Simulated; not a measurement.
# The crystal structure of MnCl₂

MnCl₂, monoclinic, space group C2/m (No. 12); a = 6.141 Å, b = 3.553 Å, c = 6.036 Å and β = 110.0°. Cell and atoms were relaxed with LDA.

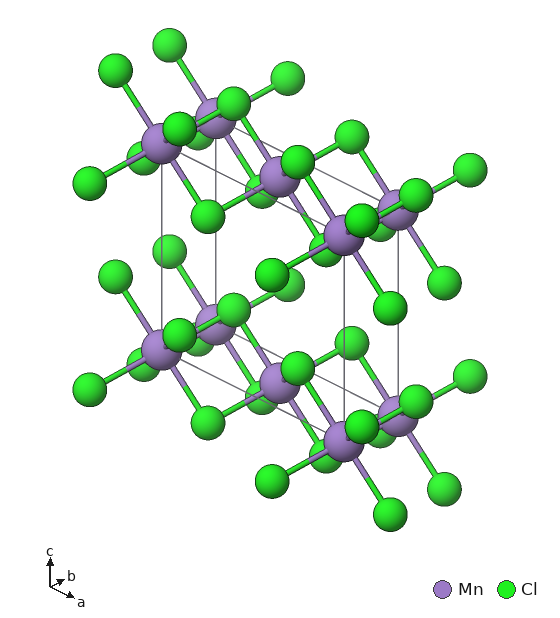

Thin lines mark the conventional cell. Atoms beyond the cell are drawn where they complete the neighbours of those inside.

## Read from the plot

1. How many Cl atoms surround each Mn, and how are they arranged?
2. And seen from Cl: to which atoms is it bound?
3. Which formula do these two numbers give?

## Answers

1. Six Cl, at the corners of an octahedron, 2.46–2.47 Å away.
2. To three Mn.
3. Each Mn has 6 bonds to Cl and each Cl has 3 to Mn, so there are 6/3 = 2 Cl for each Mn: MnCl₂.

The run (cell relaxation, LDA, spin-polarised, MnCl2, 6 atoms, k-mesh 4×6×6, cutoff 420 eV) took 31 s on 4 threads of Intel Xeon 6975P-C (Granite Rapids), shared host.
